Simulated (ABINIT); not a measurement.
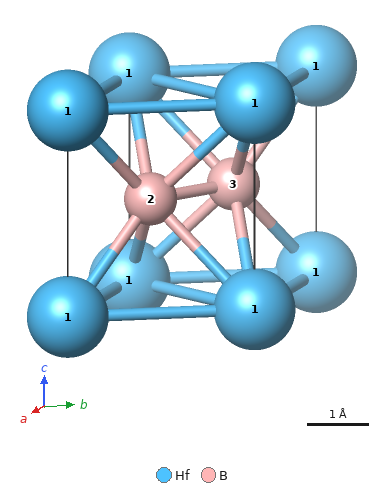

The input geometry (ball-and-stick view of the cell of the calculation, seen slightly off an axis; atoms are numbered from 1 in the order of the input). An atom can appear more than once, as a periodic image.

# Run report: HfB$_{2}$, optical-spectrum calculation (part 1 of 2)

The run: optical-spectrum calculation of HfB$_{2}$ (P6/mmm, 3 atoms in the cell). Method and program: Kohn-Sham DFT of a periodic cell, LDA, PseudoDojo NC SR LDA v0.4.1 standard, no spin polarisation (ABINIT 10.8.3).

The structure derives from an entry of the Crystallography Open Database.

Input file
```
# Datasets
ndtset 3

# Pseudopotentials
pp_dirpath "./"
pseudos "Hf.upf, B.upf"

# Structure
acell 3*1.0 Angstrom
rprim
     3.1400000000     0.0000000000     0.0000000000
    -1.5700000000     2.7193197679     0.0000000000
     0.0000000000     0.0000000000     3.4800000000
ntypat 2
znucl 72 5
natom 3
typat 1 2 2
xred
            0.0            0.0            0.0
            2/3            1/3            1/2
            1/3            2/3            1/2

# Plane-wave basis
ecut 761.918815 eV

# k points
ngkpt 12 12 8
nshiftk 1
shiftk 0.0 0.0 0.5
istwfk *1

# Exchange and correlation
ixc 7

# Bands and occupations
occopt 3
tsmear 0.05 eV

# SCF cycle
nstep 80

# Output
iomode 3
prteig 0
prtebands 0

# Dataset 1: ground state
nband1 13
tolvrs1 1.0e-12
prtden1 1
prtwf1 0
kptopt1 1

# Dataset 2: empty bands at fixed density
iscf2 -3
getden2 1
nband2 19
nbdbuf2 4
tolwfr2 1.0e-12
nstep2 120
prtden2 0
kptopt2 1

# Dataset 3: wave functions and velocity matrix elements in the full zone
optdriver3 8
wfk_task3 "wfk_optics_fullbz"
getwfk3 2
nband3 15
kptopt3 1
prtevk3 1
inclvkb3 2
```

File optic.abi
```
&FILES
 ddkfile_1 = 'runo_DS3_1_EVK.nc',
 ddkfile_2 = 'runo_DS3_2_EVK.nc',
 ddkfile_3 = 'runo_DS3_3_EVK.nc',
 wfkfile = 'runo_DS3_WFK.nc'
/
&PARAMETERS
 broadening = 0.007350,
 domega = 0.002,
 maxomega = 0.8,
 scissor = 0.000000,
 tolerance = 0.002
/
&COMPUTATIONS
 num_lin_comp = 2,
 lin_comp = 11,33,
 num_nonlin_comp = 0
/
```

Launched with:
```bash
abinit run.abi > log 2>&1
optic optic.abi > optic.log 2>&1
```

Log
```
.Version 10.8.3 of ABINIT
 DATASET    1 : space group P6/m m m (#191); Bravais hP (primitive hexag.)
================================================================================
 Values of the parameters that define the memory need for DATASET  1.
     intxc =       0    ionmov =       0      iscf =       7    lmnmax =       8
     lnmax =       8     mgfft =      32  mpssoang =       4    mqgrid =    3001
     natom =       3  nloc_mem =       1    nspden =       1   nspinor =       1
    nsppol =       1      nsym =      24    n1xccc =    2501    ntypat =       2
    occopt =       3   xclevel =       1
       mpw =        1433          nfft =       28800          nkpt =          76
================================================================================
================================================================================

 DATASET    2 : space group P6/m m m (#191); Bravais hP (primitive hexag.)
================================================================================
 Values of the parameters that define the memory need for DATASET  2.
     intxc =       0    ionmov =       0      iscf =      -3    lmnmax =       8
     lnmax =       8     mgfft =      32  mpssoang =       4    mqgrid =    3001
     natom =       3  nloc_mem =       1    nspden =       1   nspinor =       1
    nsppol =       1      nsym =      24    n1xccc =    2501    ntypat =       2
    occopt =       3   xclevel =       1
       mpw =        1433          nfft =       28800          nkpt =          76
================================================================================
================================================================================

 DATASET    3 : space group P6/m m m (#191); Bravais hP (primitive hexag.)
================================================================================
 Values of the parameters that define the memory need for DATASET  3.
     intxc =       0    ionmov =       0      iscf =       7    lmnmax =       8
     lnmax =       8     mgfft =      32  mpssoang =       4    mqgrid =    3001
     natom =       3  nloc_mem =       1    nspden =       1   nspinor =       1
    nsppol =       1      nsym =      24    n1xccc =    2501    ntypat =       2
    occopt =       3   xclevel =       1
       mpw =        1433          nfft =       28800          nkpt =          76
================================================================================
================================================================================

--------------------------------------------------------------------------------
------------- Echo of variables that govern the present computation ------------
--------------------------------------------------------------------------------
 -outvars: echo values of preprocessed input variables --------
            acell      1.8897261259E+00  1.8897261259E+00  1.8897261259E+00 Bohr
              amu      1.78490000E+02  1.08110000E+01
             ecut      2.80000000E+01 Hartree
           getden1          0
           getden2          1
           getden3          0
           getwfk1          0
           getwfk2          0
           getwfk3          2
             iscf1          7
             iscf2         -3
             iscf3          7
              ixc           7
           jdtset        1    2    3
                       outvar_i_n : Printing only first  50 k-points.
         kptrlatt       12    0    0      0   12    0      0    0    8
          kptrlen      5.26099753E+01
            natom           3
            nband1         13
            nband2         19
            nband3         15
           nbdbuf1          0
           nbdbuf2          4
           nbdbuf3          0
           ndtset           3
            ngfft          30      30      32
             nkpt          76
            nstep1         80
            nstep2        120
            nstep3         80
             nsym          24
           ntypat           2
                       prtocc : prtvol=0, do not print more k-points.
                       prtocc : prtvol=0, do not print more k-points.
                       prtocc : prtvol=0, do not print more k-points.
           occopt           3
        optdriver1          0
        optdriver2          0
        optdriver3          8
           prtden1          1
           prtden2          0
           prtden3          1
        prtebands           0
           prteig           0
           prtevk1          0
           prtevk2          0
           prtevk3          1
            prtwf1          0
            prtwf2          1
            prtwf3          1
            rprim      3.1400000000E+00  0.0000000000E+00  0.0000000000E+00
                      -1.5700000000E+00  2.7193197679E+00  0.0000000000E+00
                       0.0000000000E+00  0.0000000000E+00  3.4800000000E+00
           shiftk      0.00000000E+00  0.00000000E+00  5.00000000E-01
          spgroup         191
           tolvrs1     1.00000000E-12
           tolvrs2     0.00000000E+00
           tolvrs3     0.00000000E+00
           tolwfr1     0.00000000E+00
           tolwfr2     1.00000000E-12
           tolwfr3     0.00000000E+00
           tsmear      1.83746611E-03 Hartree
            typat      1  2  2
         wfk_task1          0
         wfk_task2          0
         wfk_task3          7
                       outvars : Printing only first  50 k-points.
           xangst      0.0000000000E+00  0.0000000000E+00  0.0000000000E+00
                       1.5700000000E+00  9.0643992263E-01  1.7400000000E+00
                       2.0232291478E-17  1.8128798453E+00  1.7400000000E+00
            xcart      0.0000000000E+00  0.0000000000E+00  0.0000000000E+00
                       2.9668700177E+00  1.7129232034E+00  3.2881234591E+00
                       3.8233489794E-17  3.4258464067E+00  3.2881234591E+00
             xred      0.0000000000E+00  0.0000000000E+00  0.0000000000E+00
                       6.6666666667E-01  3.3333333333E-01  5.0000000000E-01
                       3.3333333333E-01  6.6666666667E-01  5.0000000000E-01
            znucl       72.00000    5.00000

================================================================================

 chkinp: Checking input parameters for consistency, jdtset=   1.

 chkinp: Checking input parameters for consistency, jdtset=   2.

 chkinp: Checking input parameters for consistency, jdtset=   3.

================================================================================
== DATASET  1 ==================================================================

--- !DatasetInfo
iteration_state: {dtset: 1, }
dimensions: {natom: 3, nkpt: 76, mband: 13, nsppol: 1, nspinor: 1, nspden: 1, mpw: 1433, }
cutoff_energies: {ecut:  28.0, pawecutdg:  -1.0, }
electrons: {nelect:   1.80000000E+01, charge:   0.00000000E+00, occopt:   3.00000000E+00, tsmear:   1.83746611E-03, }
meta: {optdriver: 0, ionmov: 0, optcell: 0, iscf: 7, paral_kgb: 0, }
...

 Exchange-correlation functional for the present dataset will be:
  LDA: Perdew-Wang 92 LSD fit to Ceperley-Alder data - ixc=7
  J.P.Perdew and Y.Wang, PRB 45, 13244 (1992)

 Real(R)+Recip(G) space primitive vectors, cartesian coordinates (Bohr,Bohr^-1):
 R(1)=  5.9337400  0.0000000  0.0000000  G(1)=  0.1685278  0.0972996  0.0000000
 R(2)= -2.9668700  5.1387696  0.0000000  G(2)=  0.0000000  0.1945991  0.0000000
 R(3)=  0.0000000  0.0000000  6.5762469  G(3)=  0.0000000  0.0000000  0.1520624
 Unit cell volume ucvol=  2.0052373E+02 bohr^3
 Angles (23,13,12)=  9.00000000E+01  9.00000000E+01  1.20000000E+02 degrees

 getcut: wavevector=  0.0000  0.0000  0.0000  ngfft=  30  30  32
         ecut(hartree)=     28.000   => boxcut(ratio)=   2.04281

--- Pseudopotential description ------------------------------------------------
- pspini: atom type   1  psp file is ./Hf.upf
  72.00000  12.00000  180309                  znucl, zion, pspdat
12 -1012 3 -1 1618                            pspcod,pspxc,lmax,lloc,mmax
     nproj     2     2     2     2

- pspini: atom type   2  psp file is ./B.upf
   5.00000   3.00000  180309                  znucl, zion, pspdat
12 -1012 1 -1 1498                            pspcod,pspxc,lmax,lloc,mmax
     nproj     2     2     0     0

   5.09864080E+02                                ecore*ucvol(ha*bohr**3)
--------------------------------------------------------------------------------

================================================================================

--- !BeginCycle
iteration_state: {dtset: 1, }
solver: {iscf: 7, nstep: 80, nline: 4, wfoptalg: 0, }
tolerances: {tolvrs: 1.00E-12, }
...

     iter   Etot(hartree)      deltaE(h)  residm     vres2
 ETOT  1  -62.395160119696    -6.240E+01 8.638E-02 3.570E+02
 ETOT  2  -62.463280818066    -6.812E-02 1.093E-01 9.185E+01
 ETOT  3  -62.483193048006    -1.991E-02 1.322E-02 1.778E-01
 ETOT  4  -62.483245419819    -5.237E-05 8.697E-03 4.058E-03
 ETOT  5  -62.483246299107    -8.793E-07 5.507E-03 4.656E-05
 ETOT  6  -62.483246309268    -1.016E-08 3.362E-03 2.594E-08
 ETOT  7  -62.483246309283    -1.487E-11 3.279E-03 4.057E-09
 ETOT  8  -62.483246309284    -5.826E-13 2.705E-03 1.062E-10
 ETOT  9  -62.483246309283     5.400E-13 1.755E-03 4.481E-13

 At SCF step    9       vres2   =  4.48E-13 < tolvrs=  1.00E-12 =>converged.

 Cartesian components of stress tensor (hartree/bohr^3)
  sigma(1 1)=  4.13375689E-04  sigma(3 2)=  0.00000000E+00
  sigma(2 2)=  4.13375689E-04  sigma(3 1)=  0.00000000E+00
  sigma(3 3)=  4.37600410E-04  sigma(2 1)=  0.00000000E+00
```
